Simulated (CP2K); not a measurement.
System: Si₂Ni.

Input

```
&GLOBAL
  PROJECT si2ni_scf
  RUN_TYPE ENERGY_FORCE
  PRINT_LEVEL LOW
&END GLOBAL
&FORCE_EVAL
  METHOD QS
  STRESS_TENSOR ANALYTICAL
  &DFT
    BASIS_SET_FILE_NAME BASIS_MOLOPT_UCL
    BASIS_SET_FILE_NAME BASIS_MOLOPT_UZH
    POTENTIAL_FILE_NAME GTH_POTENTIALS
    UKS T
    MULTIPLICITY 3
    &MGRID
      CUTOFF 600
      REL_CUTOFF 60
      NGRIDS 5
    &END MGRID
    &QS
      METHOD GPW
      EPS_DEFAULT 1.0E-10
    &END QS
    &KPOINTS
      SCHEME MONKHORST-PACK 9 9 9
      GAMMA_CENTERED T
      SYMMETRY T
      SYMMETRY_BACKEND SPGLIB
    &END KPOINTS
    &SCF
      SCF_GUESS ATOMIC
      EPS_SCF 1.0E-6
      MAX_SCF 150
      ADDED_MOS 15 17
      CHOLESKY OFF
      EPS_EIGVAL 1.0E-7
      &DIAGONALIZATION ON
        ALGORITHM STANDARD
      &END DIAGONALIZATION
      &MIXING ON
        METHOD PULAY_MIXING
        ALPHA 0.4
        BETA 1.5
        NBUFFER 6
      &END MIXING
      &SMEAR ON
        METHOD FERMI_DIRAC
        ELECTRONIC_TEMPERATURE [K] 580.226
      &END SMEAR
    &END SCF
    &XC
      &XC_FUNCTIONAL
        &PBE
          PARAMETRIZATION PBESOL
        &END PBE
      &END XC_FUNCTIONAL
    &END XC
    &PRINT
      &KPOINTS ON
      &END KPOINTS
      &MULLIKEN ON
      &END MULLIKEN
      &MO ON
        ENERGIES T
        OCCUPATION_NUMBERS T
        &EACH
          QS_SCF 0
        &END EACH
        ADD_LAST NUMERIC
      &END MO
      &E_DENSITY_CUBE ON
        STRIDE 2
      &END E_DENSITY_CUBE
      &V_HARTREE_CUBE ON
        STRIDE 2
      &END V_HARTREE_CUBE
      &ELF_CUBE ON
        STRIDE 2
      &END ELF_CUBE
    &END PRINT
  &END DFT
  &SUBSYS
    &CELL
      A 3.8226192591 0.0000000000 0.0000000000
      B 1.9113096295 3.3104853874 0.0000000000
      C 1.9113096295 1.1034951291 3.1211555552
      PERIODIC XYZ
    &END CELL
    &COORD
      SCALED
      Ni  0.0000000000 0.0000000000 0.0000000000
      Si  0.7500000000 0.7500000000 0.7500000000
      Si  0.2500000000 0.2500000000 0.2500000000
    &END COORD
    &KIND Ni
      BASIS_SET TZVP-MOLOPT-SR-GTH-q18
      POTENTIAL GTH-PBE-q18
      MAGNETIZATION 2.5
    &END KIND
    &KIND Si
      BASIS_SET TZVP-MOLOPT-PBE-GTH-q4
      POTENTIAL GTH-PBE-q4
      POTENTIAL_FILE_NAME POTENTIAL_UZH
    &END KIND
    &PRINT
      &ATOMIC_COORDINATES ON
      &END ATOMIC_COORDINATES
      &CELL ON
      &END CELL
      &SYMMETRY ON
      &END SYMMETRY
    &END PRINT
  &END SUBSYS
  &PRINT
    &FORCES ON
    &END FORCES
    &STRESS_TENSOR ON
    &END STRESS_TENSOR
  &END PRINT
&END FORCE_EVAL
```

Launched as:

```sh
OMP_NUM_THREADS=1 cp2k.psmp -i si2ni_scf.inp -o si2ni_scf.out
```

Below, planes, directions and counts refer to the conventional cell (a = 5.41 Å, b = 5.41 Å, c = 5.41 Å, α = 90.00°, β = 90.00°, γ = 90.00°).

Space group Fm-3m; spin-polarised, but the moments vanished.

The calculation used Kohn-Sham DFT of a periodic cell, PBEsol, GTH-PBE with UZH-TZVP basis (short-range sets on d metals) in CP2K 2026.2.

### What can the converged electron localisation function of the up spins tell about the bonding?

Si–Ni (2.34 Å): the ELF peaks at about 0.60 in the valence shell of Si, 0.8 Å from its nucleus, and is about 0.30 at the midpoint.

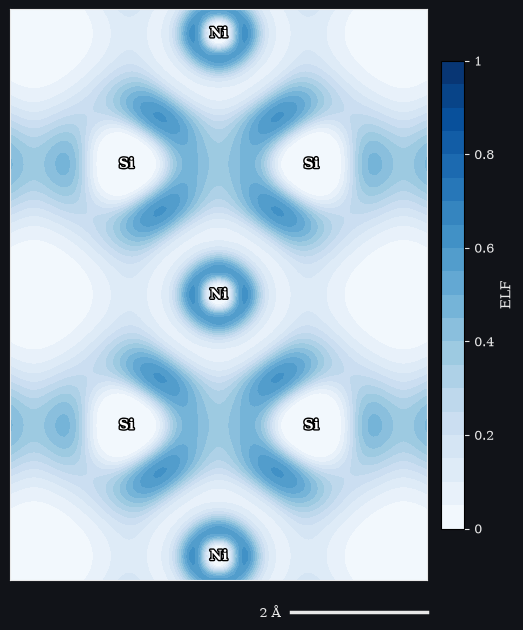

Computed electron localisation function of the up spins on the (011̄) plane of the conventional cell. 

The PBEsol single point behind this (3 atoms in its input) took 3.2 min of wall time on one thread of Arm Neoverse V1. The host was shared with other jobs, which can slow a run.
